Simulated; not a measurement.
## Collinear magnetic orders of Ta2NiO6

A self-consistent run ends on one state, which hangs on the start. Several orders of Ta2NiO6 are therefore started and their energies compared.

Main program and level: unnamed code; PBEsol with U = 6 eV on Ni d; plane-wave spin-polarised DFT, collinear, default PAW files, self-consistent single point.

Experimental background.

For NiTa2O6, tri-rutile (polycrystalline powder, solid-state synthesis, 2 K), “Investigation of the strongly correlated one-dimensional magnetic behavior of NiTa2O6” (2014, arxiv:1401.2401) gives, by neutron powder diffraction: moment (ordered moment per Ni2+) 1.93 ± 0.05 μB [Ordered moment refined from powder data at 2 K; quasi-1D chain, earlier work refined 1.6 …].

### 1. Starting point

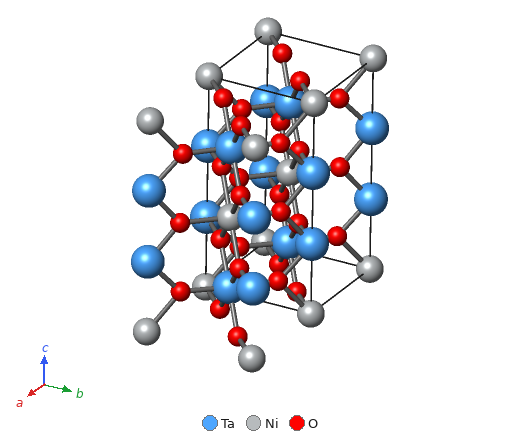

The cell as given, from a free direction (tantalum blue, nickel light grey, oxygen red). 2×1×1 cells are drawn. Some periodic images of atoms are drawn too.

### 2. Order 1, typed as ferro ++

The first start has every moment pointing the same way.

input.yaml

```yaml
crystal:
  lattice:
    - [4.7219, 0.0, 0.0]
    - [0.0, 4.7219, 0.0]
    - [0.0, 0.0, 9.15]
  atoms:
    - { symbol: Ta, position: [0.0, 0.0, 0.3316] }
    - { symbol: Ta, position: [0.5, 0.5, 0.8316] }
    - { symbol: Ta, position: [0.5, 0.5, 0.1684] }
    - { symbol: Ta, position: [0.0, 0.0, 0.6684] }
    - { symbol: Ni, position: [0.0, 0.0, 0.0], spin: 2.0 }
    - { symbol: Ni, position: [0.5, 0.5, 0.5], spin: 2.0 }
    - { symbol: O, position: [0.307, 0.307, 0.0] }
    - { symbol: O, position: [0.193, 0.807, 0.5] }
    - { symbol: O, position: [0.693, 0.693, 0.0] }
    - { symbol: O, position: [0.807, 0.193, 0.5] }
    - { symbol: O, position: [0.297, 0.297, 0.327] }
    - { symbol: O, position: [0.203, 0.797, 0.827] }
    - { symbol: O, position: [0.703, 0.703, 0.327] }
    - { symbol: O, position: [0.797, 0.203, 0.827] }
    - { symbol: O, position: [0.797, 0.203, 0.173] }
    - { symbol: O, position: [0.703, 0.703, 0.673] }
    - { symbol: O, position: [0.203, 0.797, 0.173] }
    - { symbol: O, position: [0.297, 0.297, 0.673] }
magnetization:
  spin_polarized: true
kpoints:
  mp_grid: { grid: [6, 6, 4] }
hamiltonian:
  xc: pbesol
  hubbard: { sites: [{ species: Ni, l: d, u_eff: 6.0 }] }
scf:
  occupations: { method: fermi_dirac, width: 0.1 }
checkpoint:
  write: ground.run
  compress: false
  write_wavefunctions: false
  write_every: 100000
```

Command:

```
$ dft run input.yaml --threads 32 --pin off --max-ram 143360MiB --backend cuda --events-out ev --progress --plain --runs-dir out
```

Numbers of over 12 decimals in the logs are rounded to 6 here.

Log:

```text
Ta: projections on atomic orbitals take those of the free atom [Kr 4d10 4f14] 5s2 5p6 5d3 6s2, of charge +0.00 (hamiltonian.pseudopotentials.projection_atoms); the dataset's partial waves leave at most 6.0e-5 of an orbital's norm unspanned inside its sphere
Ni: projections on atomic orbitals take those of the free atom [Ne] 3s2 3p6 3d8 4s2, of charge +0.00 (hamiltonian.pseudopotentials.projection_atoms); the dataset's partial waves leave at most 1.6e-6 of an orbital's norm unspanned inside its sphere
O: projections on atomic orbitals take those of the free atom [He] 2s2 2p4, of charge +0.00 (hamiltonian.pseudopotentials.projection_atoms); the dataset's partial waves leave at most 1.9e-8 of an orbital's norm unspanned inside its sphere
Engine: dft, aarch64-unknown-linux-gnu
Pseudopotentials: kind: paw
Pseudopotential: Ta, paw, valence charge 13, recommended cutoff 420 eV (normal), Ta.paw
Pseudopotential: Ni, paw, valence charge 18, recommended cutoff 420 eV (normal), Ni.paw
Pseudopotential: O, paw, valence charge 6, recommended cutoff 420 eV (normal), O.paw
Functional definition: PBEsol
  exchange = pbesol_x
  correlation = pbesol_c
[...]
Crystal: 18 atoms, lattice volume = 204.012 Å³
Basis set: ecut = 420 eV, 3983 PW (Γ)
Bands: 100, of which v1, the nominal top of the filled ones, is band 80 counted from 1 (79 counted from 0)
Symmetry: 16 space group operations
Space group: P42/mnm (ITA 136), of the structure as read, at distance tolerance 5.9e-5 Å
Magnetic group: BNS 136.495 (UNI 1155), of the structure as read, at distance tolerance 5.9e-5 Å
k-points: 30 of 144
Non-local potential: Ta, projectors of the file, l = 0: 3, l = 1: 2, l = 2: 2, l = 3: 1
Non-local potential: Ni, projectors of the file, l = 0: 3, l = 1: 2, l = 2: 3, l = 3: 1
Non-local potential: O, projectors of the file, l = 0: 2, l = 1: 2, l = 2: 1
PAW form: soft (Blöchl's): semilocal exchange-correlation on the pseudo side does not see the compensation charge
PAW frozen core: Ta, regenerated for the run's functional, and the local potential with it (the file was generated under x = pbe(κ = 0.804, μ = 0.219515), c = pbe(β = 0.066725))
PAW frozen core: Ni, regenerated for the run's functional, and the local potential with it (the file was generated under x = pbe(κ = 0.804, μ = 0.219515), c = pbe(β = 0.066725))
PAW frozen core: O, regenerated for the run's functional, and the local potential with it (the file was generated under x = pbe(κ = 0.804, μ = 0.219515), c = pbe(β = 0.066725))
PAW one-centre angular grid: Ta, 590 points (default); XC on 64 Gauss nodes
PAW one-centre angular grid: Ni, 590 points (default); XC on 64 Gauss nodes
PAW one-centre angular grid: O, 110 points (default); XC on 64 Gauss nodes
Initial density: superposition of atomic densities (chi_scale 0.1, normalization cell, long waves kept (reshape's long-wave potential 0.00 eV rms))
Starting moments: Σ|m| = 4 μB on 2 of 18 sites
Initial wavefunctions: pseudopotential atomic-orbital guess
[...]
Functional: x = pbesol(κ = 0.804, μ = 0.123457), c = pbesol(β = 0.046)
SCF iter   1: F=—  HF=-57582.359201 eV  |F-HF|=—  |Δ(HF+E_count)|=         —  Δρ=1.97e-1 (↑4.59e-2 ↓1.97e-1)  dr2=9.65e1  dr2_m=1.20e1  M=1.553 μB ∫|m|=1.596 μB  β_m=0.30  ethr=3.10e-3  ⟨swp⟩=5.7  Hψ=20912  notcnv=0  defer=31
preconditioner: auto → Kerker (q_TF=auto, 2.620 Å⁻¹)  [metal: Δε(μ)=0.009 eV  Ē_g=11.872 eV  σ=0.100 eV  W_gap=0.02  n_scr=54 (ndim 8)  ℏωp=27.5 eV  f_vac=0.000  D(μ)=12.64/eV (n_scr^D=140)]
spin=Collinear: Kerker preconditioning applied to the charge; magnetization (m = ρ↑ − ρ↓) channel mixes plain (no charge-response kernel on spin).
SCF iter   2: F=—  HF=-57573.194401 eV  |F-HF|=—  |Δ(HF+E_count)|=    9.16e0  Δρ=5.14e-2 (↑3.05e-2 ↓5.14e-2)  dr2=5.10e0  dr2_m=8.23e-1  M=3.999 μB ∫|m|=4.049 μB  β_m=1.00  ethr=3.10e-3  ⟨swp⟩=3.0  Hψ=14502  notcnv=0  defer=300
preconditioner: auto → Resta (q_TF=auto, 2.620 Å⁻¹)  ε∞=6.9  [insulator: Δε(μ)=0.446 eV  Ē_g=11.303 eV  σ=0.100 eV  W_gap=0.69  n_scr=54 (ndim 8)  ℏωp=27.5 eV  f_vac=0.000  D(μ)=0.41/eV (n_scr^D=0)  ε∞_Penn≈6.9]
spin=Collinear: Resta preconditioning applied to the charge; magnetization (m = ρ↑ − ρ↓) channel mixes plain (no charge-response kernel on spin).
SCF iter   3: F=—  HF=-57573.426141 eV  |F-HF|=—  |Δ(HF+E_count)|=   2.32e-1  Δρ=2.35e-2 (↑2.21e-2 ↓2.35e-2)  dr2=2.08e0  dr2_m=8.77e-3  M=3.999 μB ∫|m|=4.110 μB  β_m=1.00  ethr=3.10e-3  ⟨swp⟩=2.5  Hψ=12972  notcnv=0  defer=240
[...]
SCF iter   7: F=—  HF=-57575.951339 eV  |F-HF|=—  |Δ(HF+E_count)|=   2.52e-1  Δρ=2.49e-3 (↑2.12e-3 ↓2.49e-3)  dr2=6.36e-2  dr2_m=1.37e-4  M=4.000 μB ∫|m|=4.091 μB  β_m=0.30  ethr=2.44e-4  ⟨swp⟩=2.0  Hψ=8264  notcnv=0  defer=240
Mixer restart at iter 7: flushing history
spin-set hold released at iteration 7 (site moments contracting): the magnetisation degrees of freedom join the quasi-Newton model from the next iteration; the mixer history was flushed
SCF iter   8: F=—  HF=-57576.125166 eV  |F-HF|=—  |Δ(HF+E_count)|=   1.74e-1  Δρ=2.21e-3 (↑1.24e-3 ↓2.21e-3)  dr2=3.73e-2  dr2_m=1.16e-3  M=4.000 μB ∫|m|=4.090 μB  β_m=0.65  ethr=3.98e-5  ⟨swp⟩=2.0  Hψ=9353  notcnv=0  defer=241
[...]
SCF iter  16: F=-57576.322445 eV  HF=-57576.322445 eV  |F-HF|=1.55e-8  |Δ(HF+E_count)|=   9.38e-8  Δρ=2.35e-6 (↑2.03e-6 ↓2.35e-6)  dr2=3.48e-8  dr2_m=1.00e-9  M=4.000 μB ∫|m|=4.078 μB  ethr=6.25e-11  ⟨swp⟩=3.0  Hψ=15669  notcnv=0
SCF 1 converged in 16 iterations: F = -57576.322445 eV  dr2 = 3.48e-8
  greatest PAW one-centre occupation: 1.002 electrons in one spin orbital (limit 2), on the Ni atom at site 5 (counted from 0), in its partial waves of l = 1
[...]
Symmetry: 8 space group operations
k-points: 48 of 144
[...]
Starting moments: Σ|m| = 4 μB on 2 of 18 sites; this step starts from the density that it was given
[...]
iter 1 solved again at ethr=2.19e-11 eV; its pass at ethr=6.25e-7 eV (dr2=3.50e-8 eV) is discarded
SCF iter   1: F=—  HF=-57576.322445 eV  |F-HF|=—  |Δ(HF+E_count)|=         —  Δρ=2.36e-6 (↑2.04e-6 ↓2.36e-6)  dr2=3.50e-8  dr2_m=1.01e-9  M=4.000 μB ∫|m|=4.078 μB  ethr=2.19e-11  ⟨swp⟩=1.0  Hψ=43613  notcnv=0
[...]
an SCF along what the orbitals of the run's state read of its open shells (or to have them read: on a GPU, or by another smearing), with 8 of the crystal's symmetry operations given up (48 k-points in place of 30), reached no lower state that the run goes on to. This is no proof of a minimum
SCF converged after 16 iterations
Magnetization: 4.0000 μB (82.0000 up, 78.0000 down)
Absolute magnetization: 4.0755 μB (∫|ρ↑−ρ↓|, with the PAW one-centre terms)
Spin contamination: 0.0076 ħ² per cell (⟨S²⟩ above its minimum at these occupations)
Per-site moments (μB) at R_I (Å): [(0.010557, 0.818295), (0.010557, 0.818295), (0.010557, 0.818295), (0.010557, 0.818295), (1.696876, 0.845657), (1.696876, 0.845657), (0.025262, 0.828630), (0.025262, 0.828630), (0.025262, 0.828630), (0.025262, 0.828630), (0.032157, 0.818295), (0.032157, 0.818295), (0.032157, 0.818295), (0.032157, 0.818295), (0.032157, 0.818295), (0.032157, 0.81 [...]
Free energy (F): -57576.322445 eV
Harris-Foulkes:  -57576.322445 eV  (|F-HF|=1.55e-8)
Internal energy: -57576.322444 eV  (E = F + TS)
E sigma→0 (E₀):  -57576.322444 eV
Entropy (-TS):   -0.000001 eV (-0.000 meV/atom)
Fermi energy:    11.095775 eV
--- Per-component energies (eV) ---
  E_band       = -1657.118655
  E_kinetic    = 4092.087761
  E_local      = -16220.203798  (includes V_loc(G=0)·N_el)
  E_nonlocal   = 1930.135933
  E_hartree    = 6330.194164
  E_xc         = -1897.706057
  E_vxc        = -2137.972946  (∫ρ·V_xc dr)
  E_hubbard    = 1.646231  (on-site DFT+U / exact-exchange correction)
  E_vhub       = -46.107090  (the Hubbard potential's part of the band-sum identity)
  E_paw        = -38110.261069  (= ΣΔE_a)
  E_vpaw       = -1935.467156  (= ΣTr[D̂ρ^β])
  E_aug_tail   = 0.030525  (compensation charges beyond the density's cutoff)
  E_ewald      = -13703.918751
  E_core_change = 1.672618  (= ΣΔE_core)
  E_smearing   = -0.000001  (= −TS)
  E_closure    = -0.000000  (closes the sum)
  Σ components = -57576.322445   (vs F -57576.322445, Δ=0.00e0)
Occupation matrices written to <dir>
```

It took 3.9 s on 1 × NVIDIA GB200 with 32 threads of Arm Neoverse V2, shared host; peak memory 2.1 GiB; 18 s of CPU time.

Site moment by atom:

```
atom  site moment (μB)
 Ta1              0.01
 Ta2              0.01
 Ta3              0.01
 Ta4              0.01
 Ni5              1.70
 Ni6              1.70
  O7              0.03
  O8              0.03
  O9              0.03
 O10              0.03
 O11              0.03
 O12              0.03
 O13              0.03
 O14              0.03
 O15              0.03
 O16              0.03
 O17              0.03
 O18              0.03
```

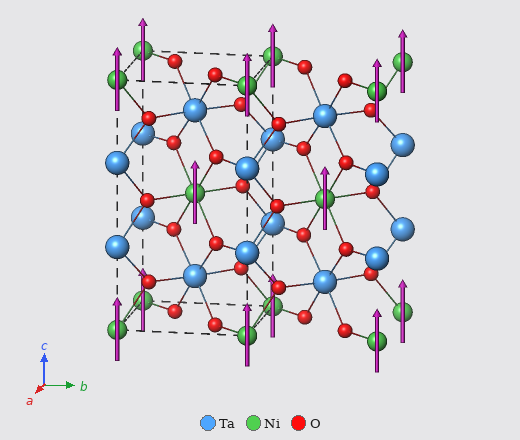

Site moment as arrows, the longest 1.70 μB. Up and down stand for the sign. Arrows give size and sign along the axis of quantisation, drawn up and down the page. 1×2×1 cells are drawn. Some periodic images of atoms are drawn too.

The run ends ferromagnetic, with moments up to 1.70 μB.

### 3. Order 2, typed as antiferro +−

Now an order with opposed moments, at the same cutoff and smearing.

To compare like with like, the orbital state of the lowest run so far is carried over.

input.yaml: that of step 2 with these lines changed.

```diff
@@ -11,3 +11,3 @@
     - { symbol: Ni, position: [0.0, 0.0, 0.0], spin: 2.0 }
-    - { symbol: Ni, position: [0.5, 0.5, 0.5], spin: 2.0 }
+    - { symbol: Ni, position: [0.5, 0.5, 0.5], spin: -2.0 }
     - { symbol: O, position: [0.307, 0.307, 0.0] }
@@ -30,5 +30,38 @@
   xc: pbesol
-  hubbard: { sites: [{ species: Ni, l: d, u_eff: 6.0 }] }
+  hubbard:
+    occupation_matrices:
+      a4_more:
+        matrix:
+          - [0.9957, 0.0, 0.0, 0.0, 0.0017]
+          - [0.0, 0.996, 0.0016, 0.0, 0.0]
+          - [0.0, 0.0016, 0.996, 0.0, 0.0]
+          - [0.0, 0.0, 0.0, 0.9973, 0.0]
+          - [0.0017, 0.0, 0.0, 0.0, 0.9915]
+      a4_less:
+        matrix:
+          - [0.7466, 0.0, 0.0, 0.0, 0.3898]
+          - [0.0, 0.5688, 0.427, 0.0, 0.0]
+          - [0.0, 0.427, 0.5688, 0.0, 0.0]
+          - [0.0, 0.0, 0.0, 0.9952, 0.0]
+          - [0.3898, 0.0, 0.0, 0.0, 0.3775]
+      a5_more:
+        matrix:
+          - [0.9957, 0.0, 0.0, 0.0, -0.0017]
+          - [0.0, 0.996, -0.0016, 0.0, 0.0]
+          - [0.0, -0.0016, 0.996, 0.0, 0.0]
+          - [0.0, 0.0, 0.0, 0.9973, 0.0]
+          - [-0.0017, 0.0, 0.0, 0.0, 0.9915]
+      a5_less:
+        matrix:
+          - [0.7466, 0.0, 0.0, 0.0, -0.3898]
+          - [0.0, 0.5688, -0.427, 0.0, 0.0]
+          - [0.0, -0.427, 0.5688, 0.0, 0.0]
+          - [0.0, 0.0, 0.0, 0.9952, 0.0]
+          - [-0.3898, 0.0, 0.0, 0.0, 0.3775]
+    sites:
+      - { site: 4, l: d, u_eff: 6.0, starting_ns: [{ spin: up, occupation_matrix: a4_more }, { spin: down, occupation_matrix: a4_less }] }
+      - { site: 5, l: d, u_eff: 6.0, starting_ns: [{ spin: up, occupation_matrix: a5_less }, { spin: down, occupation_matrix: a5_more }] }
 scf:
   occupations: { method: fermi_dirac, width: 0.1 }
+  lower_state_search: "off"
 checkpoint:
```

Log:

```text
[...]
concurrent solve slots: 26 of 32 are kept, ahead of what memory takes: no pass of the eigensolver takes more rounds on 26
device memory: the entry about to start is reckoned to put 15.7 GiB on a device that reports 182.5 GiB free
GPU FFT provider: cuFFT
GPU libraries: cuBLAS 13.8.1, cuFFT 12.4.0, cuSOLVER 12.3.2
GPU matrix products: emulated (plane waves: as basis.precision tells), large ones in fixed point in workspaces of 1.00 GiB
Crystal: 18 atoms, lattice volume = 204.012 Å³
Basis set: ecut = 420 eV, 3983 PW (Γ)
Bands: 100, of which v1, the nominal top of the filled ones, is band 80 counted from 1 (79 counted from 0)
Symmetry: 8 space group operations
[...]
k-points: 39 of 144
[...]
Starting moments: Σ|m| = 4 μB on 2 of 18 sites
Starting magnetic order: altermagnet, d-wave, planar spin-momentum locking; spin-degenerate planes through Γ normal to [0 1 0], [1 0 0] of the run's lattice
[...]
GPU buffer pool allocated for 65536 grid points (all kernels)
GPU transforms: local potential and band sums: pruned to the plane-wave sphere, on 32×32×64
[...]
SCF iter   1: F=—  HF=-57580.787701 eV  |F-HF|=—  |Δ(HF+E_count)|=         —  Δρ=8.61e-2 (↑8.61e-2 ↓8.61e-2)  dr2=3.77e1  dr2_m=2.73e0  M=-0.000 μB ∫|m|=3.288 μB  β_m=0.30  ethr=3.10e-3  ⟨swp⟩=5.0  Hψ=25318  notcnv=0  defer=585
[...]
SCF iter  14: F=-57576.322906 eV  HF=-57576.322906 eV  |F-HF|=3.40e-9  |Δ(HF+E_count)|=   2.81e-7  Δρ=1.90e-6 (↑1.90e-6 ↓1.90e-6)  dr2=1.75e-8  dr2_m=2.57e-9  M=-0.000 μB ∫|m|=4.001 μB  ethr=6.25e-11  ⟨swp⟩=2.0  Hψ=25150  notcnv=0
SCF 1 converged in 14 iterations: F = -57576.322906 eV  dr2 = 1.75e-8
[...]
SCF converged after 14 iterations
Magnetization: -0.0000 μB (80.0000 up, 80.0000 down)
Absolute magnetization: 4.0001 μB (∫|ρ↑−ρ↓|, with the PAW one-centre terms)
[...]
Per-site moments (μB) at R_I (Å): [(-0.00661943, 0.818295), (0.00661943, 0.818295), (0.00661943, 0.818295), (-0.00661943, 0.818295), (1.696610, 0.845657), (-1.696610, 0.845657), (0.022909, 0.828630), (-0.022909, 0.828630), (0.022909, 0.828630), (-0.022909, 0.828630), (-0.025940, 0.818295), (0.025940, 0.818295), (-0.025940, 0.818295), (0.025940, 0.818295), (0.025940, 0.818295), (-0.025940, 0.818295), (0.025940, 0.818295), (-0.025940, 0.818295)]
Free energy (F): -57576.322906 eV
[...]
Internal energy: -57576.322906 eV  (E = F + TS)
E sigma→0 (E₀):  -57576.322906 eV
Entropy (-TS):   -0.000001 eV (-0.000 meV/atom)
Fermi energy:    11.095098 eV
[...]
--- Specified on-site occupations, and those of the state reported ---
  electrons in the specified blocks: 16.4668 specified, 16.4666 found
  site 4 (l=d) ↓: largest change of an orbital's occupation 0.0003; electrons 3.2569 specified, 3.2569 found; spectral distance 0.0004
  site 5 (l=d) ↑: largest change of an orbital's occupation 0.0003; electrons 3.2569 specified, 3.2569 found; spectral distance 0.0004
[...]
Occupation matrices written to <dir>
```

The job ended after 2.5 s (1 × NVIDIA GB200 with 32 threads; peak memory 1.3 GiB).

Site moment by atom:

```csv
atom,site moment (μB)
Ta1,-0.01
Ta2,0.01
Ta3,0.01
Ta4,-0.01
Ni5,1.70
Ni6,-1.70
O7,0.02
O8,-0.02
O9,0.02
O10,-0.02
O11,-0.03
O12,0.03
O13,-0.03
O14,0.03
O15,0.03
O16,-0.03
O17,0.03
O18,-0.03
```

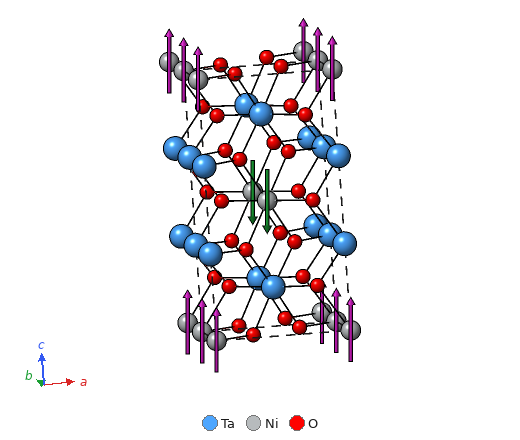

Site moment as arrows, the longest 1.70 μB. Up and down stand for the sign. Arrows give size and sign along the axis of quantisation, drawn up and down the page. The two directions have two colours. 1×2×1 cells are drawn. Some periodic images of atoms are drawn too.

The run ends antiferromagnetic, with moments up to 1.70 μB.

(Continued in part 2 of 3.)

[Logs and program files are shortened in this print: banners, set-up blocks, solver, clock and traceback lines can be left out without a mark of their own.]

[Logs are printed without paths, hosts, clocks, repeated set-up lines and the standing remarks that a program may print on its own settings, such as how far it seeks lower states.]

[Hosts, paths, dates, database ids (printed as entryN), source tags and the programs' standing remarks are cut or masked in the printed files.]

[Where a cell is said to come from a database of computed structures, the database is the Materials Project.]
